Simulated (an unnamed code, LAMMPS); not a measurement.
# Molecular dynamics of a frame of liquid 54SiO2-18Na2O-14BaO-14ZnO (mol %) from 2500 K, run at 600 K (76 atoms)

Wanted: a short trajectory of a frame of liquid 54SiO2-18Na2O-14BaO-14ZnO (mol %) from 2500 K, run at 600 K (76 atoms) with its pair distributions.

Calculated with the unnamed code; Kohn-Sham DFT, PBEsol, PAW (set soft_2), plane waves.

### 1. Starting point

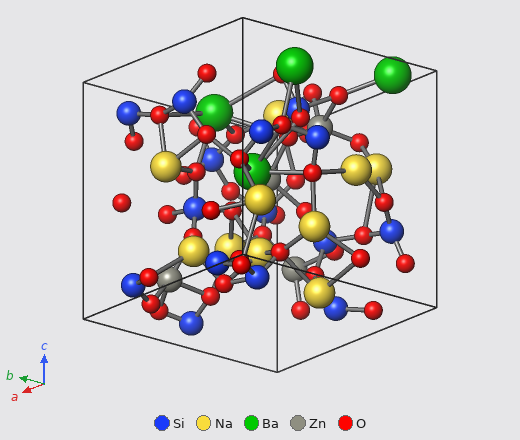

Start, viewed from a free direction; silicon blue, sodium yellow, barium green, zinc grey, oxygen red. Bonds to atoms that aren't drawn are left out. Some periodic images of atoms are drawn too.

The cell holds 76 atoms: 15 Si, 10 Na, 4 Ba, 4 Zn and 43 O. Its edges and angles: a = 10.338 Å, b = 10.338 Å, c = 10.338 Å, α = 90.0°, β = 90.0°, γ = 90.0°. 76 atoms (15 Si, 10 Na, 4 Ba, 4 Zn, 43 O) placed at random at 3.23 g/cm³, melted at 4000 K for 10 ps at fixed volume with the Morse and Coulomb pair potential with partial charges (Pedone, Malavasi, Menziani, Cormack and Segre, J. Phys. Chem. B 110, 11780 (2006)). Snapshot at the end of a hold of 10 ps at 2500 K and fixed volume.

Before any run, some limits are plain. The starting topology of bonds comes from the classical model, and needn't be the one that DFT or experiment would give. The cell was made at 2500 K but the dynamics is set to 600 K: the trajectory isn't one at 2500 K. Sampling is at Γ alone, for a cell whose shortest periodic width is 10 Å. No spin–orbit coupling is included, so levels derived from the heavy atoms are approximate.

### 2. The classical run that made the cell

A classical potential makes the cell.

This step: classical MD, Morse and Coulomb pair potential with partial charges (Pedone, Malavasi, Menziani, Cormack and Segre, J. Phys. Chem. B 110, 11780 (2006)) (LAMMPS 22 Jul 2025 - Update 4).

in.lmp reads:

```
# melt-quench of Si15Na10Ba4Zn4O43
units metal
atom_style charge
boundary p p p
region box block 0 10.3383 0 10.3383 0 10.3383
create_box 5 box
mass 1 28.0850   # Si
mass 2 22.9898   # Na
mass 3 137.3270   # Ba
mass 4 65.3800   # Zn
mass 5 15.9990   # O
create_atoms 1 random 15 667492 NULL overlap 1.5 maxtry 2000
create_atoms 2 random 10 667499 NULL overlap 1.5 maxtry 2000
create_atoms 3 random 4 667506 NULL overlap 1.5 maxtry 2000
create_atoms 4 random 4 667513 NULL overlap 1.5 maxtry 2000
create_atoms 5 random 43 667520 NULL overlap 1.5 maxtry 2000
pair_style hybrid/overlay pedone 5.5 coul/long 8.0
pair_coeff * * coul/long
pair_coeff 1 5 pedone 0.340554 2.006700 2.100000 1   # Si-O
pair_coeff 2 5 pedone 0.023363 1.763867 3.006315 5   # Na-O
pair_coeff 3 5 pedone 0.065011 1.547596 3.393410 5   # Ba-O
pair_coeff 4 5 pedone 0.001221 3.150679 2.851850 1   # Zn-O
pair_coeff 5 5 pedone 0.042395 1.379316 3.618701 22   # O-O
set type 1 charge 2.4
set type 2 charge 0.6
set type 3 charge 1.2
set type 4 charge 1.2
set type 5 charge -1.2
kspace_style pppm 1.0e-4
neigh_modify delay 0 every 1 check yes
thermo_style custom step time temp pe press density
thermo_modify norm yes
timestep 0.002
thermo 100
# [... 18 lines left out ...]
compute msd all msd com yes
thermo 1250
fix md all nvt temp 2500 2500 0.2
run 5000 post no
print "== T2500: mean square displacement over the hold $(c_msd[4]:%.2f) A^2"
unfix md
uncompute msd
write_dump all custom T2500.dump id type xs ys zs modify sort id
```

The run is started by

```bash
$ lmp -in in.lmp -log none -nocite
```

Numbers of over 12 decimals in the logs are rounded to 6 here.

The program printed:

```text
LAMMPS (22 Jul 2025 - Update 4)
Created orthogonal box = (0 0 0) to (10.3383 10.3383 10.3383)
Created 15 atoms
Created 10 atoms
Created 4 atoms
Created 4 atoms
Created 43 atoms
PPPM initialization ...
  G vector (1/distance) = 0.37031856
  grid = 10 10 10
  estimated relative force accuracy = 8.6923392e-05
   Step          Time           Temp          PotEng         Press         Density
         0   0              0             -0.50773159     579353.41      3.2309605
        84   0.168          0             -12.712381     -3952.5021      3.2309605
Minimization stats:
  Stopping criterion = energy tolerance
  Energy initial, next-to-last, final =
    -0.507731592867754  -12.7113018886682  -12.7123809215555
  Force two-norm initial, final = 241.37223 1.7672155
  Iterations, force evaluations = 84 112
   Step          Time           Temp          PotEng         Press         Density
[... 8 lines left out ...]
      3332   6.664          4152.1351     -12.126538      67927.112      3.2309605
      4165   8.33           3815.234      -12.057251      71302.12       3.2309605
      4998   9.996          3414.693      -12.077343      12323.175      3.2309605
      5831   11.662         3840.7682     -12.158332      17421.379      3.2309605
[... 1 line left out ...]
   Step          Time           Temp          PotEng         Press         Density
[... 5 lines left out ...]
   Step          Time           Temp          PotEng         Press         Density
[... 2 lines left out ...]
     12500   25             2599.2479     -12.442403      34782.888      3.2309605
     13750   27.5           2725.0706     -12.456586      27383.678      3.2309605
     15000   30             2276.4666     -12.43789       26834.412      3.2309605
     16000   32             2449.0681     -12.472796      29662.563      3.2309605
== T2500: mean square displacement over the hold 17.63 A^2
```

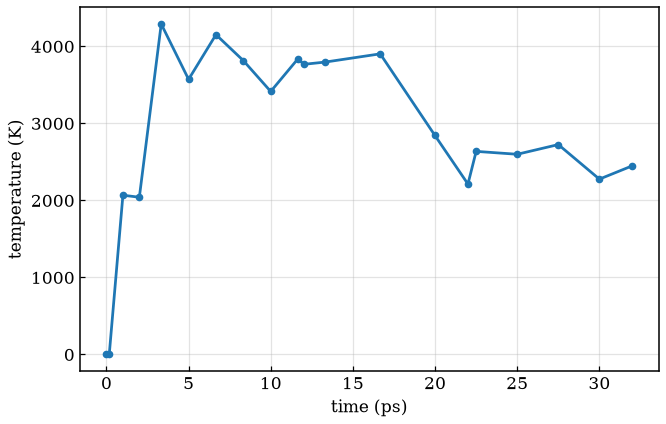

Temperature, plotted against time.

### 3. Dynamics started at 600 K

A Nosé–Hoover thermostat steers the temperature while disturbing the dynamics little. The time step is 1.0 fs.

input.yaml reads:

```yaml
crystal:
  lattice:
    - [10.3383, 0.0, 0.0]
    - [0.0, 10.3383, 0.0]
    - [0.0, 0.0, 10.3383]
  atoms:
    - { symbol: Si, position: [0.74269, 0.95358, 0.08312] }
    - { symbol: Si, position: [0.48187, 0.12366, 0.09986] }
    - { symbol: Si, position: [0.74708, 0.97327, 0.80615] }
    - { symbol: Si, position: [0.38446, 0.60962, 0.09665] }
    - { symbol: Si, position: [0.01146, 0.60496, 0.58618] }
    - { symbol: Si, position: [0.26252, 0.91452, 0.05432] }
    - { symbol: Si, position: [0.53156, 0.13738, 0.39357] }
    - { symbol: Si, position: [0.43951, 0.93884, 0.77908] }
    - { symbol: Si, position: [0.30623, 0.46582, 0.81738] }
    - { symbol: Si, position: [0.96244, 0.4746, 0.09015] }
    - { symbol: Si, position: [0.9185, 0.4045, 0.78528] }
    - { symbol: Si, position: [0.01662, 0.88993, 0.54776] }
    - { symbol: Si, position: [0.73428, 0.64046, 0.47532] }
    - { symbol: Si, position: [0.23169, 0.0417, 0.37547] }
    - { symbol: Si, position: [0.9086, 0.13884, 0.62398] }
    - { symbol: Na, position: [0.33921, 0.32564, 0.08181] }
    - { symbol: Na, position: [0.59102, 0.90981, 0.55259] }
    - { symbol: Na, position: [0.52433, 0.48131, 0.26529] }
    - { symbol: Na, position: [0.84114, 0.37249, 0.39594] }
    - { symbol: Na, position: [0.70868, 0.23088, 0.95228] }
    - { symbol: Na, position: [0.01614, 0.89635, 0.2583] }
    - { symbol: Na, position: [0.26134, 0.09606, 0.63453] }
    - { symbol: Na, position: [0.09836, 0.33431, 0.53266] }
    - { symbol: Na, position: [0.14761, 0.50871, 0.26849] }
    - { symbol: Na, position: [0.55122, 0.7997, 0.20867] }
    - { symbol: Ba, position: [0.31451, 0.69083, 0.50413] }
    - { symbol: Ba, position: [0.08238, 0.15938, 0.9682] }
    - { symbol: Ba, position: [0.62279, 0.6343, 0.85027] }
    - { symbol: Ba, position: [0.03086, 0.70653, 0.8701] }
    - { symbol: Zn, position: [0.82382, 0.0554, 0.37428] }
    - { symbol: Zn, position: [0.55836, 0.40992, 0.60428] }
    - { symbol: Zn, position: [0.4218, 0.25452, 0.81715] }
    - { symbol: Zn, position: [0.8358, 0.69084, 0.19191] }
    - { symbol: O, position: [0.20736, 0.53188, 0.73885] }
    - { symbol: O, position: [0.19629, 0.00091, 0.2393] }
    - { symbol: O, position: [0.64233, 0.71156, 0.58927] }
    - { symbol: O, position: [0.15031, 0.14725, 0.45227] }
    - { symbol: O, position: [0.61815, 0.01947, 0.4028] }
    - { symbol: O, position: [0.35368, 0.51648, 0.21515] }
    - { symbol: O, position: [0.95598, 0.27637, 0.69082] }
    - { symbol: O, position: [0.89634, 0.6516, 0.49173] }
    - { symbol: O, position: [0.08265, 0.32512, 0.15743] }
    - { symbol: O, position: [0.59907, 0.99124, 0.06826] }
    - { symbol: O, position: [0.10356, 0.55488, 0.47308] }
    - { symbol: O, position: [0.93889, 0.53208, 0.69602] }
    - { symbol: O, position: [0.23952, 0.30843, 0.89198] }
    - { symbol: O, position: [0.33447, 0.05218, 0.06783] }
    - { symbol: O, position: [0.37759, 0.06691, 0.39219] }
    - { symbol: O, position: [0.75839, 0.10405, 0.72226] }
    - { symbol: O, position: [0.6825, 0.49273, 0.48473] }
    - { symbol: O, position: [0.51378, 0.20589, 0.22991] }
    - { symbol: O, position: [0.34701, 0.51036, 0.9668] }
    - { symbol: O, position: [0.8008, 0.04344, 0.1979] }
    - { symbol: O, position: [0.41948, 0.41882, 0.74104] }
    - { symbol: O, position: [0.98553, 0.02015, 0.65547] }
    - { symbol: O, position: [0.60312, 0.93247, 0.768] }
    - { symbol: O, position: [0.39735, 0.85977, 0.64683] }
    - { symbol: O, position: [0.38599, 0.86657, 0.90069] }
    - { symbol: O, position: [0.52905, 0.66146, 0.09687] }
    - { symbol: O, position: [0.87552, 0.90375, 0.47855] }
    - { symbol: O, position: [0.11434, 0.9128, 0.0062] }
    - { symbol: O, position: [0.78735, 0.01694, 0.94575] }
    - { symbol: O, position: [0.97733, 0.42717, 0.9335] }
    - { symbol: O, position: [0.13011, 0.90913, 0.45934] }
    - { symbol: O, position: [0.77271, 0.4028, 0.85112] }
    - { symbol: O, position: [0.84173, 0.86771, 0.7374] }
    - { symbol: O, position: [0.52878, 0.24186, 0.49677] }
    - { symbol: O, position: [0.81808, 0.49361, 0.16069] }
    - { symbol: O, position: [0.29591, 0.7737, 0.11015] }
    - { symbol: O, position: [0.99419, 0.61455, 0.12062] }
    - { symbol: O, position: [0.4964, 0.23193, 0.98981] }
    - { symbol: O, position: [0.85548, 0.19456, 0.49678] }
    - { symbol: O, position: [0.38942, 0.07917, 0.78502] }
    - { symbol: O, position: [0.70434, 0.67637, 0.33797] }
    - { symbol: O, position: [0.80406, 0.81162, 0.05278] }
    - { symbol: O, position: [0.05455, 0.75227, 0.61732] }
kpoints:
  mp_grid: { grid: [1, 1, 1] }
hamiltonian:
  xc: pbesol
scf:
  occupations: { method: fermi_dirac, width: 0.025 }
output:
  forces: true
md:
  timestep: 1.0
  n_steps: 277
  ensemble: nvt_nose_hoover
  temperature: 600
  initial_velocities: maxwell_boltzmann
  seed: 5532
```

The run is started by

```bash
$ dft run input.yaml --threads 4 --pin off --max-ram 8192MiB --backend cpu --events-out ev --progress --plain --runs-dir out
```

The program printed:

```text
Warning: md: disabling space-group detection — thermal motion breaks the input geometry's symmetry, so no spatial operation reduces the k-mesh or symmetrises the density; time reversal is kept, so that k and −k are solved as one point where they differ and the mesh holds both, and exact exchange and, on two spinor components, a DFT+U term hold to it where the run has them: [...]
Engine: dft, aarch64-unknown-linux-gnu
Pseudopotentials: kind: paw
Pseudopotential: Si, paw, valence charge 4, recommended cutoff 420 eV (normal), Si.paw
Pseudopotential: Na, paw, valence charge 9, recommended cutoff 420 eV (normal), Na.paw
Pseudopotential: Ba, paw, valence charge 10, recommended cutoff 420 eV (normal), Ba.paw
Pseudopotential: Zn, paw, valence charge 12, recommended cutoff 420 eV (normal), Zn.paw
Pseudopotential: O, paw, valence charge 6, recommended cutoff 420 eV (normal), O.paw
Functional definition: PBEsol
  exchange = pbesol_x
  correlation = pbesol_c
Crystal: 76 atoms, lattice volume = 1104.962 Å³
Basis set: ecut = 420 eV, 21631 PW (Γ), exchange–correlation on 144×144×144 points (8 copies of the dense FFT grid, shifted against one another)
Bands: 324, of which v1, the nominal top of the filled ones, is band 248 counted from 1 (247 counted from 0)
Symmetry: 1 space group operations
k-points: 1
Non-local potential: Si, projectors of the file, l = 0: 2, l = 1: 2, l = 2: 2
Non-local potential: Na, projectors of the file, l = 0: 3, l = 1: 2, l = 2: 1
Non-local potential: Ba, projectors of the file, l = 0: 3, l = 1: 2, l = 2: 2, l = 3: 2
Non-local potential: Zn, projectors of the file, l = 0: 2, l = 1: 2, l = 2: 3, l = 3: 1
Non-local potential: O, projectors of the file, l = 0: 2, l = 1: 2, l = 2: 1
PAW form: soft (Blöchl's): semilocal exchange-correlation on the pseudo side does not see the compensation charge
PAW frozen core: Si, regenerated for the run's functional, and the local potential with it (the file was generated under x = pbe(κ = 0.804, μ = 0.219515), c = pbe(β = 0.066725))
PAW frozen core: Na, regenerated for the run's functional, and the local potential with it (the file was generated under x = pbe(κ = 0.804, μ = 0.219515), c = pbe(β = 0.066725))
PAW frozen core: Ba, regenerated for the run's functional, and the local potential with it (the file was generated under x = pbe(κ = 0.804, μ = 0.219515), c = pbe(β = 0.066725))
PAW frozen core: Zn, regenerated for the run's functional, and the local potential with it (the file was generated under x = pbe(κ = 0.804, μ = 0.219515), c = pbe(β = 0.066725))
PAW frozen core: O, regenerated for the run's functional, and the local potential with it (the file was generated under x = pbe(κ = 0.804, μ = 0.219515), c = pbe(β = 0.066725))
PAW one-centre angular grid: Si, 110 points (default); XC on 64 Gauss nodes
PAW one-centre angular grid: Na, 110 points (default); XC on 64 Gauss nodes
PAW one-centre angular grid: Ba, 194 points (default); XC on 64 Gauss nodes
PAW one-centre angular grid: Zn, 590 points (default); XC on 64 Gauss nodes
PAW one-centre angular grid: O, 110 points (default); XC on 64 Gauss nodes
Initial density: superposition of atomic densities (neutral atoms: chi_scale 0, normalization atom), corrected by the library's trained network
Initial wavefunctions: pseudopotential atomic-orbital guess
Functional: x = pbesol(κ = 0.804, μ = 0.123457), c = pbesol(β = 0.046)
SCF iter   1: F=—  HF=-84825.491305 eV  |F-HF|=—  |Δ(HF+E_count)|=         —  Δρ=1.16e-2  dr2=1.26e0  ethr=1.77e-3  ⟨swp⟩=6.0  Hψ=1447  notcnv=0  defer=55
preconditioner: auto → Resta (q_TF=auto, 2.387 Å⁻¹)  ε∞=3.4  [insulator: Δε(μ)=1.118 eV  Ē_g=15.544 eV  σ=0.025 eV  W_gap=1.00  n_scr=250 (ndim 8)  ℏωp=24.2 eV  f_vac=0.141  D(μ)=0.00/eV (n_scr^D=0)  ε∞_Penn≈3.4]
[...]
md step     5: t =     5.00 fs  T =  1112.4 K  F+E_penalty+E_count = -84830.15163708 eV  E_kin = 10.783987 eV  conserved = -84819.36342688 eV  (5 SCF iters)
md step     7: t =     7.00 fs  T =  1381.9 K  F+E_penalty+E_count = -84832.78668340 eV  E_kin = 13.396805 eV  conserved = -84819.37253810 eV  (4 SCF iters)
md step     9: t =     9.00 fs  T =  1568.9 K  F+E_penalty+E_count = -84834.63266285 eV  E_kin = 15.209809 eV  conserved = -84819.37517128 eV  (4 SCF iters)
md step    11: t =    11.00 fs  T =  1649.7 K  F+E_penalty+E_count = -84835.46790861 eV  E_kin = 15.993104 eV  conserved = -84819.37405696 eV  (4 SCF iters)
md step    13: t =    13.00 fs  T =  1631.0 K  F+E_penalty+E_count = -84835.35913875 eV  E_kin = 15.811307 eV  conserved = -84819.37095385 eV  (5 SCF iters)
md step    15: t =    15.00 fs  T =  1539.2 K  F+E_penalty+E_count = -84834.55837116 eV  E_kin = 14.921356 eV  conserved = -84819.36570807 eV  (4 SCF iters)
md step    17: t =    17.00 fs  T =  1419.3 K  F+E_penalty+E_count = -84833.49446386 eV  E_kin = 13.759880 eV  conserved = -84819.35761191 eV  (5 SCF iters)
md step    19: t =    19.00 fs  T =  1331.3 K  F+E_penalty+E_count = -84832.74718987 eV  E_kin = 12.905822 eV  conserved = -84819.35224669 eV  (4 SCF iters)
md step    21: t =    21.00 fs  T =  1313.9 K  F+E_penalty+E_count = -84832.70169345 eV  E_kin = 12.737877 eV  conserved = -84819.35518205 eV  (6 SCF iters)
md step    23: t =    23.00 fs  T =  1358.3 K  F+E_penalty+E_count = -84833.26814013 eV  E_kin = 13.167755 eV  conserved = -84819.35998082 eV  (4 SCF iters)
md step    25: t =    25.00 fs  T =  1429.5 K  F+E_penalty+E_count = -84834.11641162 eV  E_kin = 13.858090 eV  conserved = -84819.36899520 eV  (5 SCF iters)
[...]
md step   269: t =   269.00 fs  T =   720.2 K  F+E_penalty+E_count = -84843.80132839 eV  E_kin = 6.981538 eV  conserved = -84819.38549928 eV  (4 SCF iters)
md step   271: t =   271.00 fs  T =   757.5 K  F+E_penalty+E_count = -84844.24069344 eV  E_kin = 7.343120 eV  conserved = -84819.38775485 eV  (5 SCF iters)
md step   273: t =   273.00 fs  T =   791.2 K  F+E_penalty+E_count = -84844.64974636 eV  E_kin = 7.670510 eV  conserved = -84819.39025460 eV  (4 SCF iters)
md step   275: t =   275.00 fs  T =   806.3 K  F+E_penalty+E_count = -84844.88019546 eV  E_kin = 7.816674 eV  conserved = -84819.39252661 eV  (4 SCF iters)
md step   277: t =   277.00 fs  T =   790.2 K  F+E_penalty+E_count = -84844.80781700 eV  E_kin = 7.661017 eV  conserved = -84819.39337104 eV  (8 SCF iters)
SCF converged after 8 iterations
Free energy (F): -84844.807817 eV
Harris-Foulkes:  -84844.807817 eV  (|F-HF|=8.42e-8)
Internal energy: -84844.807817 eV  (E = F + TS)
E sigma→0 (E₀):  -84844.807817 eV
Fermi energy:    5.743460 eV
--- Per-component energies (eV) ---
  E_band       = -3194.329003
  E_kinetic    = 10675.130052
  E_local      = -43730.208216  (includes V_loc(G=0)·N_el)
  E_nonlocal   = 6315.715624
  E_hartree    = 16649.904803
  E_xc         = -5574.550163
  E_vxc        = -6007.731278  (∫ρ·V_xc dr)
  E_paw        = -44332.503150  (= ΣΔE_a)
  E_vpaw       = -3747.152234  (= ΣTr[D̂ρ^β])
  E_aug_tail   = 0.105527  (compensation charges beyond the density's cutoff)
  E_ewald      = -24854.735174
  E_core_change = 6.332880  (= ΣΔE_core)
  E_smearing   = -0.000000  (= −TS)
  E_closure    = 0.000000  (closes the sum)
  Σ components = -84844.807817   (vs F -84844.807817, Δ=0.00e0)
--- Forces (eV/Å), atoms counted from 1 ---
  atom   1  Si    -0.18558025     1.47416885     1.68374825
  atom   2  Si     0.55349213    -0.92457837     1.48537056
  atom   3  Si    -1.25153932    -2.52794726    -1.22246979
  atom   4  Si     2.15618214    -1.88467772     1.27544625
  atom   5  Si    -0.26350118    -0.50289296     0.27370263
  atom   6  Si     0.57229497     0.39505456     0.91225915
  atom   7  Si     0.12727763     2.41303305     1.85083083
  atom   8  Si    -0.34807367     2.22291919    -0.03016876
  atom   9  Si     2.38277337    -1.30638390     0.09823172
  atom  10  Si    -1.78072830    -1.52342083    -0.00169457
  atom  11  Si    -1.27949147     1.08958272     1.92369596
  atom  12  Si    -4.46255408     0.51728039    -0.00247971
  atom  13  Si     1.28137703    -0.48647560     5.83651736
  atom  14  Si     0.35878798    -0.16805902    -0.31151510
[...]
atom  75  O     -0.03699096    -1.64505157     0.68190270
  atom  76  O      0.31815494    -0.82836119    -0.21158447
  max |Σ_I F_I| component: 1.98e-4 eV/Å
--- MD trajectory: 277 steps, t = 0.0 → 277.0 fs ---
  final state: T = 790.2 K   F+E_penalty+E_count = -84844.80781700 eV   E_kin = 7.661017 eV
  conserved energy: peak-to-peak 6.328e-2 eV (8.326e-4 eV/atom) over 277.0 fs
```

Elapsed: 23 min, on 4 threads of Arm Neoverse V2, shared host; peak memory 1.5 GiB.

The program notes that it switched symmetry off.

(Continued in part 2 of 3.)

[Logs are printed without paths, hosts, clocks, repeated set-up lines and the standing remarks that a program may print on its own settings, such as how far it seeks lower states.]

[Hosts, paths, dates, database ids (printed as entryN), source tags and the programs' standing remarks are cut or masked in the printed files.]
